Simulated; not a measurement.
## Run report: CsO, single-point calculation

The run: single-point calculation of CsO (Immm, 4 atoms in the cell). Method and program: DFT r2SCAN, scalar-relativistic, plane waves, PAW, no spin polarisation.

The structure derives from an entry of the Crystallography Open Database. It belongs to a series of runs on one base structure; here: strain +0.0300 x Voigt [0, 1, 0, 0, 0, 0], atoms carried along. Figures and captions count atoms from 1; the log counts them from 0 in places.

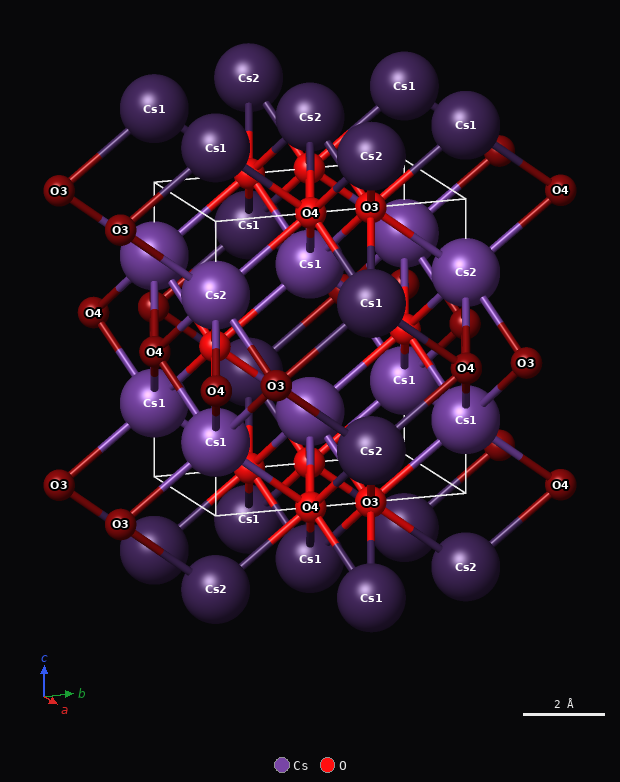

**Figure 1.** The input geometry (ball-and-stick view of the cell 2 times as large as that of the calculation, set on its symmetry axes, seen slightly off an axis; neighbours outside the cell are drawn fainter; atoms are numbered from 1 in the order of the input). An atom can appear more than once, as a periodic image.

### Summary

| quantity | value |
| --- | --- |
| outcome | converged |
| space group (tolerance 0.01 Å) | Immm (71) |
| electrons treated | 30 |
| free energy | −12508.3104 eV |
| Fermi energy | 7.119 eV |
| gap on the k-point mesh | 2.23 eV |
| pressure | −1.61 GPa |
| largest force (length of the vector) | 1.399 eV/Å |
| hardware | 1 thread of Arm Neoverse V1, 24 GiB of memory available, shared host |
| wall time | 37 s |
| peak memory | 0.74 GiB |

### The input
```yaml
crystal:
  lattice:
    - [-2.161, 3.31145, 3.7585]
    - [2.161, -3.31145, 3.7585]
    - [2.161, 3.31145, -3.7585]
  atoms:
    - { symbol: Cs, position: [0.25, 0.25, 0.0] }
    - { symbol: Cs, position: [0.75, 0.75, 0.0] }
    - { symbol: O, position: [0.62, 0.0, 0.62] }
    - { symbol: O, position: [0.38, 0.0, 0.38] }
basis:
  ecutwfc: 500
kpoints:
  mp_grid: { grid: [8, 8, 8] }
hamiltonian:
  xc: r2scan
scf:
  occupations: { method: gaussian, width: 0.05 }
output:
  forces: true
  stress: true
  eigenvalues: true
  write_density: true
  write_potential: true
  elf: true
  volumetric_format: npy
```

Command:
```bash
dft run input.yaml --threads 1 --pin off --max-ram 2560MiB --backend cpu --events-out ev --progress --plain --runs-dir out
```

### Log
```
Engine: dft, aarch64-unknown-linux-gnu
Pseudopotentials: kind: paw
Pseudopotential: Cs, paw, valence charge 9, recommended cutoff 500 eV (meta_gga), Cs.paw
Pseudopotential: O, paw, valence charge 6, recommended cutoff 500 eV (meta_gga), O.paw
Functional definition: r2SCAN
  parameter k0 = 0.174
  parameter k1 = 0.065
  parameter a1 = 4.9479
  exchange = r2scan_x(k0 = k0, k1 = k1, a1 = a1)
  correlation = r2scan_c
Crystal: 4 atoms, lattice volume = 107.584 Å³
Basis set: ecut = 500 eV, 2703 PW (Γ), exchange–correlation on 160×160×160 points (64 copies of the dense FFT grid, shifted against one another)
Bands: 19, of which v1, the nominal top of the filled ones, is band 15 counted from 1 (14 counted from 0)
Symmetry: 8 space group operations
Space group: Immm (ITA 71), of the structure as read, at distance tolerance 4.8e-5 Å
k-points: 95 of 512
Non-local potential: Cs, projectors of the file, l = 0: 3, l = 1: 2, l = 2: 2, l = 3: 2
Non-local potential: O, projectors of the file, l = 0: 2, l = 1: 2, l = 2: 1
PAW form: soft (Blöchl's): semilocal exchange-correlation on the pseudo side does not see the compensation charge
PAW frozen core: Cs, regenerated for the run's functional (the file was generated under x = pbe(κ = 0.804, μ = 0.2195149727645171), c = pbe(β = 0.06672455060314922))
PAW frozen core: O, regenerated for the run's functional (the file was generated under x = pbe(κ = 0.804, μ = 0.2195149727645171), c = pbe(β = 0.06672455060314922))
PAW one-centre angular grid: Cs, 302 points (default); XC on 160 Gauss nodes
PAW one-centre angular grid: O, 302 points (default); XC on 160 Gauss nodes
Initial density: superposition of atomic densities (neutral atoms: chi_scale 0, normalization atom), corrected by the library's trained network
Initial wavefunctions: pseudopotential atomic-orbital guess
Functional: x = r2scan, c = r2scan; τ floored in thin density (d = 2e-4 eV/Å³)
SCF iter   1: F=—  HF=-12508.236798 eV  |F-HF|=—  |Δ(HF+E_count)|=         —  Δρ=5.49e-3  dr2=3.65e-2  dr2_τ=9.72e-2  ethr=1.77e-3  ⟨swp⟩=6.4  Hψ=10674  notcnv=0
preconditioner: auto → none  [insulator: Δε(μ)=2.382 eV  Ē_g=10.798 eV  σ=0.050 eV  W_gap=1.00  n_scr=16 (ndim 8)  ℏωp=17.5 eV  f_vac=0.088  D(μ)=0.00/eV (n_scr^D=0)  ε∞_Penn≈3.6]
SCF iter   2: F=—  HF=-12508.311719 eV  |F-HF|=—  |Δ(HF+E_count)|=   7.49e-2  Δρ=3.90e-3  dr2=8.85e-3  dr2_τ=1.76e-3  ethr=1.22e-4  ⟨swp⟩=2.5  Hψ=4400  notcnv=0
SCF iter   3: F=—  HF=-12508.310408 eV  |F-HF|=—  |Δ(HF+E_count)|=   1.31e-3  Δρ=1.44e-3  dr2=1.58e-3  dr2_τ=2.12e-4  ethr=2.95e-5  ⟨swp⟩=2.0  Hψ=3378  notcnv=0
SCF iter   4: F=—  HF=-12508.310399 eV  |F-HF|=—  |Δ(HF+E_count)|=   9.39e-6  Δρ=6.02e-4  dr2=2.20e-4  dr2_τ=1.88e-5  ethr=5.28e-6  ⟨swp⟩=2.1  Hψ=2326  notcnv=0
SCF iter   5: F=—  HF=-12508.310424 eV  |F-HF|=—  |Δ(HF+E_count)|=   2.56e-5  Δρ=1.23e-4  dr2=6.66e-6  dr2_τ=1.00e-6  ethr=7.32e-7  ⟨swp⟩=2.8  Hψ=3253  notcnv=0
SCF iter   6: F=—  HF=-12508.310428 eV  |F-HF|=—  |Δ(HF+E_count)|=   3.23e-6  Δρ=1.89e-5  dr2=2.32e-7  dr2_τ=1.98e-8  ethr=2.22e-8  ⟨swp⟩=2.4  Hψ=3261  notcnv=0
SCF iter   7: F=-12508.310428 eV  HF=-12508.310428 eV  |F-HF|=1.79e-9  |Δ(HF+E_count)|=   5.95e-8  Δρ=1.70e-6  dr2=3.57e-9  dr2_τ=1.40e-10  ethr=3.33e-10  ⟨swp⟩=9.1  Hψ=12937  notcnv=0
SCF 1 converged in 7 iterations: F = -12508.310428 eV  dr2 = 3.57e-9
  greatest PAW one-centre occupation: 0.913 electrons in one spin orbital (limit 2), on the Cs atom at site 1 (counted from 0), in its partial waves of l = 0
```

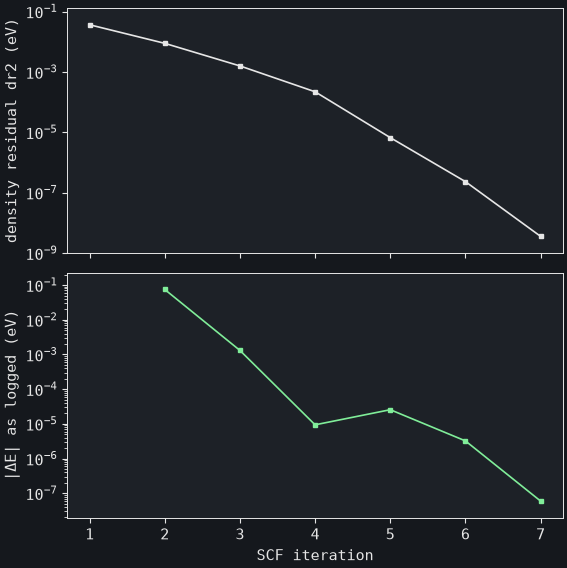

**Figure 2.** Convergence of the self-consistent field: density residual dr2 and size of the energy change against the SCF iteration. The residual falls at every step.

```
SCF converged after 7 iterations
Free energy (F): -12508.310428 eV
Harris-Foulkes:  -12508.310428 eV  (|F-HF|=1.79e-9)
Internal energy: -12508.310428 eV  (E = F + TS)
E sigma→0 (E₀):  -12508.310428 eV
Fermi energy:    7.118803 eV
--- Per-component energies (eV) ---
  E_band       = -108.211244
  E_kinetic    = 633.594040
  E_local      = -1412.441188  (includes V_loc(G=0)·N_el)
  E_nonlocal   = 153.789901
  E_hartree    = 544.353337
  E_xc         = -472.900595
  E_vxc        = -488.899740  (∫ρ·V_xc dr)
  E_paw        = -10504.297303  (= ΣΔE_a)
  E_vpaw       = -110.379910  (= ΣTr[D̂ρ^β])
  E_aug_tail   = 0.001932  (compensation charges beyond the density's cutoff)
  E_vtau       = 27.418686  (kinetic-family band-sum trace: ∫τ·v_τ [+ j·A + Jᵃ·Aᵃ] dr)
  E_ewald      = -1450.446428
  E_core_change = 0.035877  (= ΣΔE_core)
  E_smearing   = -0.000000  (= −TS)
  E_closure    = 0.000000  (closes the sum)
  Σ components = -12508.310428   (vs F -12508.310428, Δ=0.00e0)
--- Forces (eV/Å), atoms counted from 1 ---
  atom   1  Cs     0.00000000     0.00000000     0.15553462
  atom   2  Cs    -0.00000000    -0.00000000    -0.15553462
  atom   3  O     -0.00000000    -1.39875716     0.00000000
  atom   4  O      0.00000000     1.39875716     0.00000000
  max |Σ_I F_I| component: 0.00e0 eV/Å
--- Stress (GPa, compression-positive) ---
       -0.630966      -0.000000      -0.000000
       -0.000000      -3.979655       0.000000
       -0.000000       0.000000      -0.212969
  P = ⅓ Tr σ = -1.6079 GPa (-16.079 kbar)
--- Band table (eV; the first three rows and the last of 95) ---
  k-point 0: bands = ["-16.5419", "-15.9650", "-14.0690", "-9.3732", "-3.3697", "-3.2867", "-2.5226", "-2.3854", "-2.1848", "-2.0811", "1.3436", "2.6519", "2.7144", "5.3884", "6.0033", "8.4403", "8.5475", "9.7038", "10.9832"]
  k-point 1: bands = ["-16.5008", "-15.9749", "-14.1014", "-9.3712", "-3.3369", "-3.2803", "-2.6102", "-2.4655", "-2.1884", "-2.1318", "1.3510", "2.6766", "2.8020", "5.3830", "5.9264", "8.4381", "9.1298", "9.9002", "11.2141"]
  k-point 2: bands = ["-16.3954", "-15.9984", "-14.1858", "-9.3666", "-3.4445", "-3.2187", "-2.8009", "-2.6000", "-2.2890", "-2.0232", "1.3753", "2.7641", "2.9644", "5.3816", "5.7099", "8.7641", "9.8300", "10.4230", "10.5791"]
  k-point 94: bands = ["-16.2099", "-16.1902", "-14.2486", "-9.4711", "-3.4311", "-3.2397", "-2.9269", "-2.0659", "-1.8985", "-1.8530", "1.4146", "2.5583", "2.9724", "5.4538", "5.6093", "8.7382", "9.5410", "10.5936", "10.7187"]
```

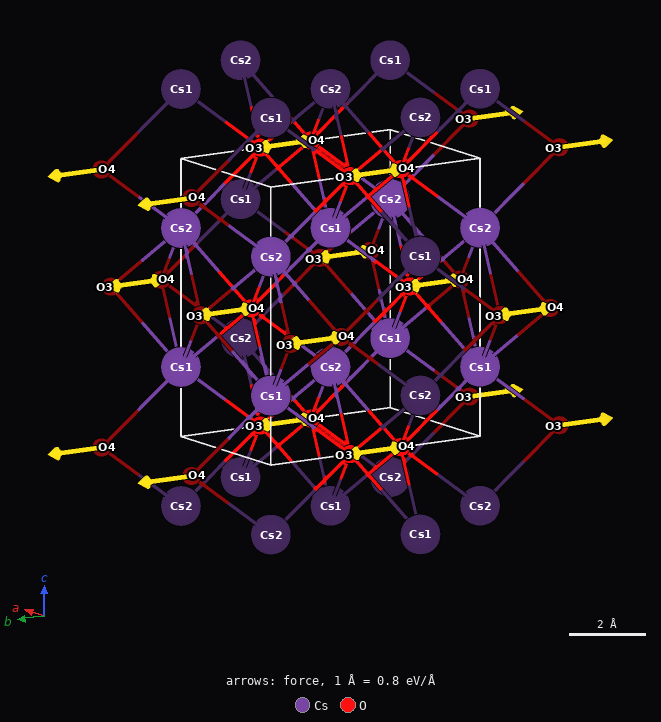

**Figure 3.** Forces on the atoms as yellow arrows (ball-and-stick view of the cell 2 times as large as that of the calculation, set on its symmetry axes, seen at an oblique angle; neighbours outside the cell are drawn fainter; atoms are numbered from 1 in the order of the input). The largest act on O3, O4 (1.40 eV/Å). The geometry is not a stationary point of this energy.

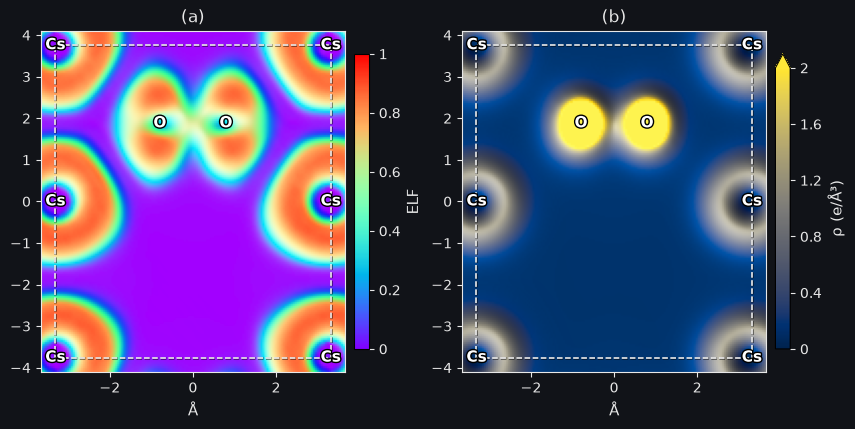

**Figure 4.** (a) electron localisation function; (b) valence electron density on the (100) plane of the conventional cell. Cs–O (3.14 Å): ρ is about 0.11 e/Å³ halfway, with its minimum of 0.09 e/Å³ about 1.7 Å from Cs; the ELF is about 0.10 at the midpoint, which marks two separate closed shells. Away from the nuclei the density in this plane falls to 0.003 e/Å³ at its lowest. The strong features right at Cs lie inside the PAW spheres (semicore, d or f shells) and say nothing about bonding. In a PAW calculation such maps are meaningful between the atoms, not at the nuclei.
